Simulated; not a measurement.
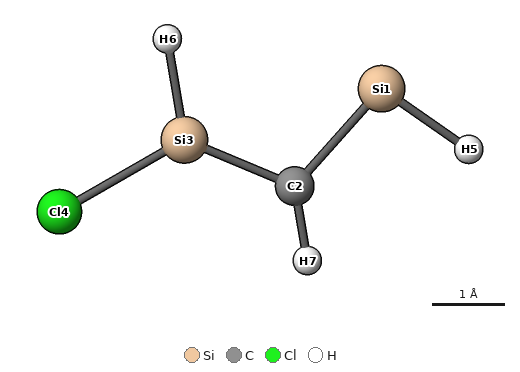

*The structure (ball-and-stick view, seen at a tilt; atoms are numbered from 1 in the order of the input).*

**Single-point calculation of CH$_{3}$ClSi$_{2}$**

CH$_{3}$ClSi$_{2}$, computed with RKS PBE0-D4/def2-TZVPP.

The geometry comes from this level: PBE0-D4/def2-TZVP.

The input:
```yaml
crystal:
  periodic: [false, false, false]
  atoms:
    - {symbol: Si, position_ang: [-0.986409, 1.630359, 0.147067]}
    - {symbol: C, position_ang: [-0.818858, -0.129413, -0.355331]}
    - {symbol: Si, position_ang: [0.578257, -0.765940, 0.396730]}
    - {symbol: Cl, position_ang: [1.281428, -2.662619, 0.245191]}
    - {symbol: H, position_ang: [-2.272659, 1.899097, -0.631780]}
    - {symbol: H, position_ang: [1.458586, 0.023068, 1.272408]}
    - {symbol: H, position_ang: [-1.467108, -0.710931, -1.002669]}
basis:
  gaussian: {orbitals: def2-TZVPP}
hamiltonian: {xc: pbe0, dispersion: d4}
output: {orbitals: {seedname: orbitals}}
```

Machine: 2 threads of Intel Xeon @ 2.50GHz, 11 GiB of memory available, shared host.

Command:
```bash
dft run in.yaml --threads 2 --pin off --events-out ev --progress --plain --max-ram 4352MiB
```

What the program printed:
```
Functional definition: PBE0
  name "PBE0"
  cite "Adamo & Barone, J. Chem. Phys. 110, 6158 (1999) doi:10.1063/1.478522"
  cite "Perdew, Burke & Ernzerhof, Phys. Rev. Lett. 77, 3865 (1996) doi:10.1103/PhysRevLett.77.3865"
  parent pbe
  parameter a = 0.25
  parameter kappa = 0.804
  parameter beta = 0.06672455060314922
  exchange = (1 - a)*pbe_x(kappa = kappa, mu = beta*pi^2/3) + a*exact_x
  correlation = pbe_c(beta = beta)
1264 factors; their error is unknown
mean field evaluation 1: about -29342.0866 eV, gradient 6.2e1 eV
mean field evaluation 2: about -29316.3680 eV, gradient 9.9e1 eV
mean field evaluation 4: about -29351.3599 eV, gradient 6.7e0 eV
mean field evaluation 8: about -29351.4737 eV, gradient 1.3e-1 eV
mean field evaluation 16: about -29351.5376 eV, gradient 7.7e-5 eV
mean field -29351.53762647 eV, -1078.6491125860 hartree, gradient 7.7e-5 eV, S^2 0.000000; 0 other end points of the search recorded, 0 dependent functions left out
reference -29351.53765645 eV, -1078.6491136876 hartree; 27, 27 occupied and 172, 172 virtual orbitals, 1264 factors
Total energy: -29351.72200656 eV, -1078.6558884292 hartree
```

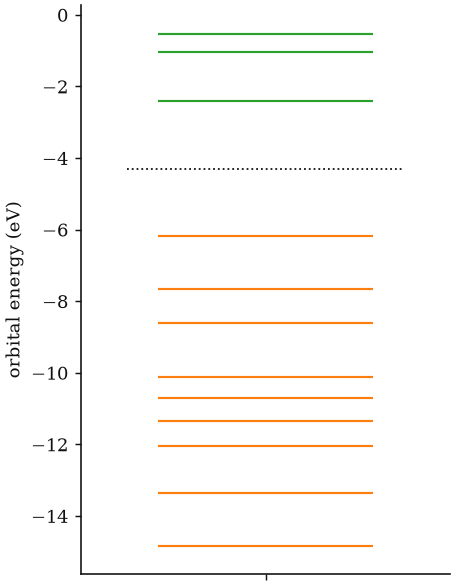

*Orbital energies near the frontier; the dotted line parts filled from empty levels, and levels within 0.02 eV of each other stand side by side.*

Highest filled −6.18 eV, lowest empty −2.40 eV, 3.78 eV apart.

Key numbers:

```tsv
quantity	value
outcome	converged
total energy	−29351.7220 eV
mean-field energy	−29351.5377 eV
dispersion energy	−0.1844 eV
SCF solution under orbital rotations	stable
HOMO	−6.18 eV
LUMO	−2.40 eV
wall time	6 s (CPU time 11 s)
peak memory	0.46 GiB
```
